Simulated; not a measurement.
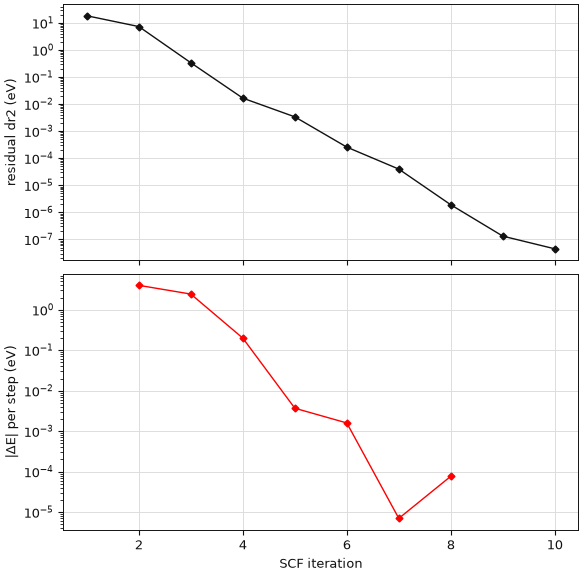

The plot shows the SCF iterations of a calculation: density residual dr2, step-to-step change of the Harris–Foulkes energy. Energy differences below 3 × 10⁻⁶ eV aren't drawn. The starting density is a sum of atomic densities corrected by a trained network.

Y2ZnGe3 (24 atoms in the cell), run with an electronic-structure code.

```
crystal:
  lattice:
    - [-6.20087285, 0.0, 0.0]
    - [0.0, 2.79922678, 4.98549731]
    - [0.0, 2.79922678, -4.98549731]
  atoms:
    - { symbol: "Y", position: [0.5, 0.7423243599, 0.7423243599] }
    - { symbol: "Y", position: [0.0, 0.2423243599, 0.2423243599] }
    - { symbol: "Y", position: [0.5, 0.2576756401, 0.2576756401] }
    - { symbol: "Y", position: [0.0, 0.7576756401, 0.7576756401] }
    - { symbol: "Y", position: [0.75, 0.5, 0.0] }
    - { symbol: "Y", position: [0.25, 0.0, 0.5] }
    - { symbol: "Y", position: [0.25, 0.5, 1.0] }
    - { symbol: "Y", position: [0.75, 0.0, 0.5] }
    - { symbol: Ge, position: [0.5, 0.6624320116, 0.3375679884] }
    - { symbol: Ge, position: [0.0, 0.1624320116, 0.8375679884] }
    - { symbol: Ge, position: [0.5, 0.3375679884, 0.6624320116] }
    - { symbol: Ge, position: [0.0, 0.8375679884, 0.1624320116] }
    - { symbol: Ge, position: [0.7364490573, 0.0867066896, 0.9132933104] }
    - { symbol: Ge, position: [0.2364490573, 0.5867066896, 0.4132933104] }
    - { symbol: Ge, position: [0.7364490573, 0.9132933104, 0.0867066896] }
    - { symbol: Ge, position: [0.2364490573, 0.4132933104, 0.5867066896] }
    - { symbol: Ge, position: [0.2635509427, 0.0867066896, 0.9132933104] }
    - { symbol: Ge, position: [0.7635509427, 0.5867066896, 0.4132933104] }
    - { symbol: Ge, position: [0.2635509427, 0.9132933104, 0.0867066896] }
    - { symbol: Ge, position: [0.7635509427, 0.4132933104, 0.5867066896] }
    - { symbol: Zn, position: [0.5, 0.8315689243, 0.1684310757] }
    - { symbol: Zn, position: [0.0, 0.3315689243, 0.6684310757] }
    - { symbol: Zn, position: [0.5, 0.1684310757, 0.8315689243] }
    - { symbol: Zn, position: [0.0, 0.6684310757, 0.3315689243] }
basis:
  ecutwfc: 420
kpoints:
  mp_grid: { grid: [4, 4, 4] }
hamiltonian:
  xc: pbe
scf:
  occupations: { method: gaussian, width: 0.05 }
  max_iter: 80
output:
  forces: true
  eigenvalues: true
  stress: true
```

Launched with:
```bash
dft run input.yaml --threads 8 --pin off --max-ram 14336MiB --backend cpu --events-out ev --progress --plain --runs-dir out
```

Was self-consistency reached?

Answer. Converged, in 10 iterations. The residual falls at every step.

Is anything amiss with this input?

Answer. The input holds a fault (a lattice far too small). The SCF closed all the same, which doesn't make the results meaningful for the real system.

The run behind this (24 atoms in its input) took 11 s of wall time on 8 threads of Arm Neoverse V1, with a peak memory of 1.9 GiB. The host was shared, so the time is rough. The program was a development build.
